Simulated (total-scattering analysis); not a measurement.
# Which pairs make the peaks of G(r)? The case of a liquid mixture of sulfolane and H₂O

The sample is a liquid mixture of sulfolane and H₂O at 260 K, 768 atoms in a periodic box. The method: classical molecular dynamics, MMFF94 bonds, angles, torsions, charges and radii (Halgren, J. Comput. Chem. 17, 490 (1996)) in harmonic and 12-6 forms; SPC/E water (Berendsen, Grigera and Straatsma, J. Phys. Chem. 91, 6269 (1987)). The density is 1.28 g/cm³, the mean pressure 0.1 GPa at fixed volume. All curves are averages over 8.0 ps.

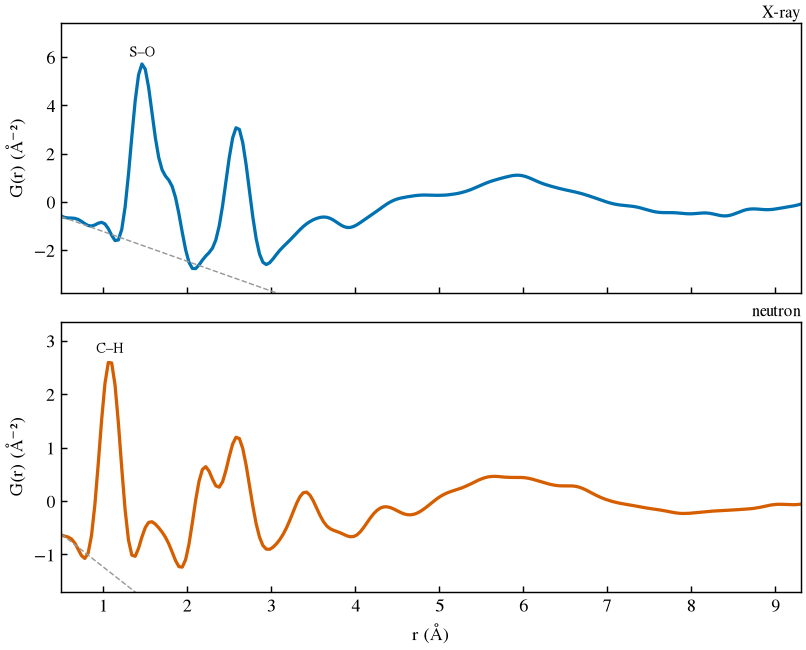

In the X-ray curve the peak at 1.47 Å comes mainly from S–O pairs. In the neutron curve the peak at 1.08 Å comes mainly from C–H pairs. X-rays bring out C–S (17 % of their weight at Q = 0, 1 % for neutrons), neutrons H–H (33 % against 2 %). Hydrogen is taken as deuterium. At small r no two atoms meet, and G(r) follows −4πρ₀r (dashed) with ρ₀ = 0.0981 atoms per Å³. Measured curves are checked by that slope. The curves include the broadening of a measurement up to Q = 20 Å⁻¹ with a Lorch window.

The run (LAMMPS, dynamics of 48300 steps in all, H26C12S3O7, 768 atoms) took 2.2 min on 1 thread of Arm Neoverse V2, shared host.

[The MMFF94 radii named for the starting cell were scaled by 0.96; in molecules described by MMFF94, hydrogen bound to N, O or S took a small fixed 12-6 site in their place.]
